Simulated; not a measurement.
**Single-point calculation of C2H6O2W (charge +3)**

The run: single-point calculation of C2H6O2W, charge +3, multiplicity 2. Method and program: UKS PBE-QIDH/def2-mTZVP.

Some settings of this run were made unusual or wrong on purpose. The geometry comes from this level: PBE0-D4/def2-TZVP. Figures and captions count atoms from 1; the log counts them from 0 in places.

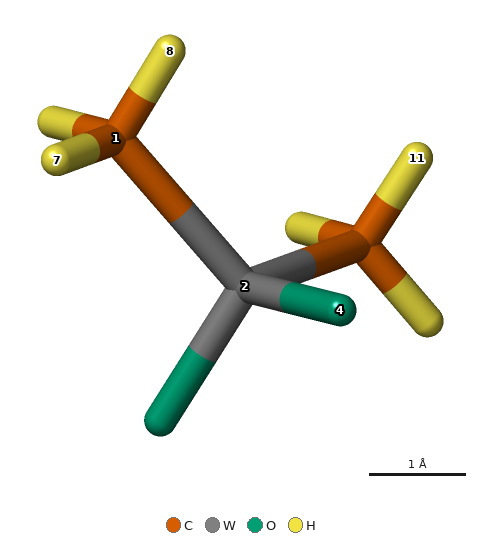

The structure as given in the input (stick view, seen at a tilt; atoms are numbered from 1 in the order of the input). Sticks mark near contacts. Bond lengths as drawn: C–H 1.09 to 1.10 Å, C–W 2.11 Å and O–W 1.70 Å.

### What the run reported

- outcome: converged
- total energy: −8031.3101 eV
- mean-field energy: −8021.6038 eV
- ⟨S²⟩: 2.142
- SCF solution under orbital rotations: stable
- largest force (length of the vector): 4.742 eV/Å
- hardware: 4 threads of Arm Neoverse V1, 23 GiB of memory available, shared host
- wall time: 83 s (CPU time 5.3 min)
- peak memory: 0.89 GiB

### What went wrong

This input holds a deliberate fault: charge. The program still converged, but the numbers can't be taken as results for the intended system. ⟨S²⟩ is 2.14 against 0.75 for a pure state: the solution is spin-contaminated.

### The input
```yaml
crystal:
  periodic: [false, false, false]
  atoms:
    - {symbol: C, position_ang: [-1.715176, 0.452076, 0.266411]}
    - {symbol: W, position_ang: [0.182239, 0.413058, -0.653695]}
    - {symbol: C, position_ang: [1.542089, -0.844504, 0.354934]}
    - {symbol: O, position_ang: [-0.001279, -0.155246, -2.246946]}
    - {symbol: O, position_ang: [0.812045, 1.993669, -0.662893]}
    - {symbol: H, position_ang: [-1.617423, 0.824715, 1.291804]}
    - {symbol: H, position_ang: [-2.419001, 1.097637, -0.264614]}
    - {symbol: H, position_ang: [-2.131291, -0.561175, 0.286457]}
    - {symbol: H, position_ang: [2.525303, -0.857350, -0.121659]}
    - {symbol: H, position_ang: [1.667910, -0.493861, 1.385143]}
    - {symbol: H, position_ang: [1.154574, -1.869029, 0.365057]}
basis:
  gaussian: {orbitals: def2-mTZVP}
total_charge: 3
magnetization: {spin_polarized: true, initial_magnetization: 1}
hamiltonian: {xc: {name: PBE-QIDH}}
output: {forces: true}
```

Command:
```bash
dft run in.yaml --threads 4 --pin off --events-out ev --progress --plain --max-ram 10444MiB
```

### The program's output
```
Functional definition: PBE-QIDH
  name "PBE-QIDH"
  cite "Brémond, Sancho-García, Pérez-Jiménez & Adamo, J. Chem. Phys. 141, 031101 (2014) doi:10.1063/1.4890314"
  cite "Perdew, Burke & Ernzerhof, Phys. Rev. Lett. 77, 3865 (1996) doi:10.1103/PhysRevLett.77.3865"
  parameter a = 3^(-1/3)
  parameter c = 1/3
  exchange = (1 - a)*pbe_x + a*exact_x
  correlation = (1 - c)*pbe_c + c*(mp2_os + mp2_ss)
1398 factors; integrals over basis functions are off by at most 1.1e-3 eV
mean field evaluation 1: about -7983.9968 eV, gradient 9.5e1 eV
mean field evaluation 2: about -7984.1142 eV, gradient 9.5e1 eV
mean field evaluation 4: about -8012.7959 eV, gradient 3.3e1 eV
mean field evaluation 8: about -8018.9602 eV, gradient 4.7e0 eV
mean field evaluation 16: about -8020.6128 eV, gradient 5.6e-2 eV
mean field evaluation 32: about -8021.5237 eV, gradient 2.1e-6 eV
mean field evaluation 64: about -7832.4869 eV, gradient 6.4e2 eV
mean field evaluation 96: about -7839.6505 eV, gradient 6.4e2 eV
mean field evaluation 128: about -7830.3035 eV, gradient 6.4e2 eV
mean field evaluation 160: about -7841.1954 eV, gradient 6.4e2 eV
mean field evaluation 192: about -7837.4701 eV, gradient 6.5e2 eV
mean field evaluation 224: about -8021.6037 eV, gradient 2.6e-5 eV
mean field evaluation 256: about -8020.1638 eV, gradient 1.1e-1 eV
mean field evaluation 288: about -8021.4774 eV, gradient 1.7e0 eV
mean field evaluation 320: about -8021.4920 eV, gradient 1.2e0 eV
mean field evaluation 352: about -8020.7260 eV, gradient 3.6e0 eV
mean field evaluation 384: about -8021.6037 eV, gradient 3.5e-4 eV
mean field evaluation 416: about -8021.4921 eV, gradient 1.2e0 eV
mean field evaluation 448: about -8005.8565 eV, gradient 4.4e1 eV
mean field evaluation 480: about -8021.6037 eV, gradient 8.4e-4 eV
mean field evaluation 512: about -8021.6031 eV, gradient 1.2e-1 eV
mean field evaluation 544: about -8021.6038 eV, gradient 8.4e-6 eV
mean field evaluation 576: about -8021.3206 eV, gradient 1.5e0 eV
mean field evaluation 608: about -7998.7532 eV, gradient 4.6e1 eV
mean field -8021.60383687 eV, -294.7885037666 hartree, gradient 2.9e-6 eV, S^2 2.142176; 18 other end points of the search recorded, 0 dependent functions left out
4 core orbitals not correlated: weight in the atoms' cores, before any rotation towards them, 1.000 or more for the frozen orbitals, at most 0.000 for the correlated occupied ones
reference -8021.60384981 eV, -294.7885042423 hartree; 19, 18 occupied and 117, 118 virtual orbitals, 1398 factors
second order -29.11865169 eV of doubles, -0.00000000 eV of singles
the calculation of the forces begins
mean field evaluation 640: about -8021.6038 eV, gradient 2.9e-6 eV
Total energy: -8031.31006704 eV, -295.1452011464 hartree
Atom 0 at    -1.715176     0.452076     0.266411 Å, force    -4.257078     0.071103     2.087258 eV/Å
Atom 1 at     0.182239     0.413058    -0.653695 Å, force     0.495575     0.595393    -1.062398 eV/Å
Atom 2 at     1.542089    -0.844504     0.354934 Å, force     2.875304    -2.809656     2.338223 eV/Å
Atom 3 at    -0.001279    -0.155246    -2.246946 Å, force     0.394328     1.148461     0.549558 eV/Å
Atom 4 at     0.812045     1.993669    -0.662893 Å, force    -0.371836    -0.870922    -0.938856 eV/Å
Atom 5 at    -1.617423     0.824715     1.291804 Å, force     1.338606     0.564028     0.551260 eV/Å
Atom 6 at    -2.419001     1.097637    -0.264614 Å, force     0.235578     0.818437    -1.246144 eV/Å
Atom 7 at    -2.131291    -0.561175     0.286457 Å, force     0.689964    -1.192541    -0.721848 eV/Å
Atom 8 at     2.525303    -0.857350    -0.121659 Å, force     0.480887     0.785657    -1.302323 eV/Å
Atom 9 at     1.667910    -0.493861     1.385143 Å, force    -0.630140     1.277698     0.490724 eV/Å
Atom 10 at     1.154574    -1.869029     0.365057 Å, force    -1.251190    -0.387660    -0.745454 eV/Å
Dipole moment:    -0.361753    -0.819751     1.297193 e Å
```
